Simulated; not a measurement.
# How BP expands on heating

BP in the cubic space group F4̄3m; a = 4.493 Å. Computed with LDA phonons from Quantum ESPRESSO in the quasi-harmonic approximation.

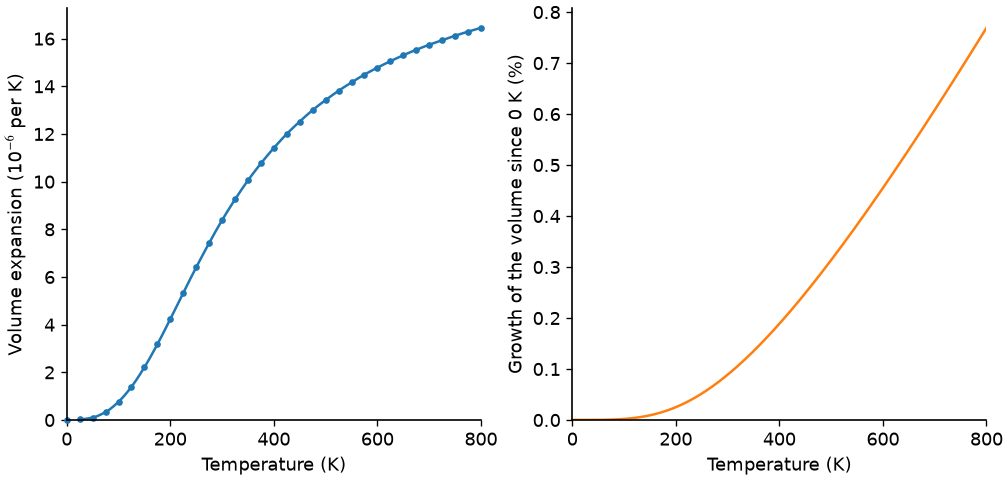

At 300 K the volume grows by 8.4 × 10⁻⁶ per kelvin, which is 2.8 × 10⁻⁶ for a length. From 0 to 800 K the volume grows by 0.77 % in all. These are quasi-harmonic values: phonons at several volumes, no other anharmonic effects.

Measured cost of this study's runs, whether or not they are used above (LDA, BP, cutoff 40 Ry), on shared hosts:

| program | run | atoms | k-mesh | supercell | hardware | runs | wall time |
| --- | --- | --- | --- | --- | --- | --- | --- |
| Quantum ESPRESSO's pw.x | SCF | 2 | 6×6×6 | – | 8 MPI ranks of Intel Xeon 6975P-C (Granite Rapids) | 1 | 1.5 s |
| Quantum ESPRESSO's pw.x | cell relaxation | 2 | 10×10×10 | – | 8 MPI ranks of Intel Xeon 6975P-C (Granite Rapids) | 1 | 3.3 s |
| Quantum ESPRESSO's pw.x | SCF | 2 | 12×12×12 | – | 8 MPI ranks of Intel Xeon 6975P-C (Granite Rapids) | 6 | 1.8 to 2 s each |
| Quantum ESPRESSO's ph.x | phonons by linear response | 2 | 12×12×12 | – | 8 MPI ranks of Intel Xeon 6975P-C (Granite Rapids) | 6 | 9.2 to 10 s each |
| Quantum ESPRESSO's pw.x | SCF | 54 in the unit cell | 3×3×3 | 3×3×3 | 4 MPI ranks of Intel Xeon 6975P-C (Granite Rapids) | 7 | 5.3 to 6.7 min each |

Each time is that of one step. Some steps read the files of earlier runs, which need not all be listed here.

[This study's Quantum ESPRESSO runs used version 7.5.]
